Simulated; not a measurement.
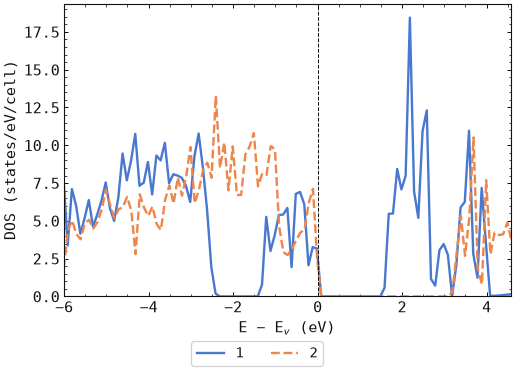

Total densities of states of AlCrO$_{3}$, space group R32, 10 atoms in the cell, by two methods on the same cell. Each is counted from its own valence-band top.

### Which curve is which? The methods: PBE+U (3.7 eV), PBE.

1 is PBE; 2 is PBE+U (3.7 eV). PBE gives a gap of 1.57 eV and PBE+U (3.7 eV) gives a gap of 3.18 eV.

Settings. PBE: DFT PBE, scalar-relativistic, plane waves, PAW, spin-polarised, 6×6×6 k mesh, 420 eV cutoff, Gaussian smearing of 0.02 eV. PBE+U (3.7 eV): DFT PBE+U, scalar-relativistic, plane waves, PAW, Ueff = 3.7 eV on Cr d, spin-polarised, 6×6×6 k mesh, 420 eV cutoff, Gaussian smearing of 0.02 eV.

The structure is an invented one, so it need not be a known or stable phase. A lower state was found for this cell.

Run times: of two timed runs behind this (inputs of 10 atoms), the shorter took 37 s of wall time and the longer 44 s, on 4 threads of Intel Xeon 6975P-C (Granite Rapids). The hosts were shared, so the times are rough. The program was a development build.
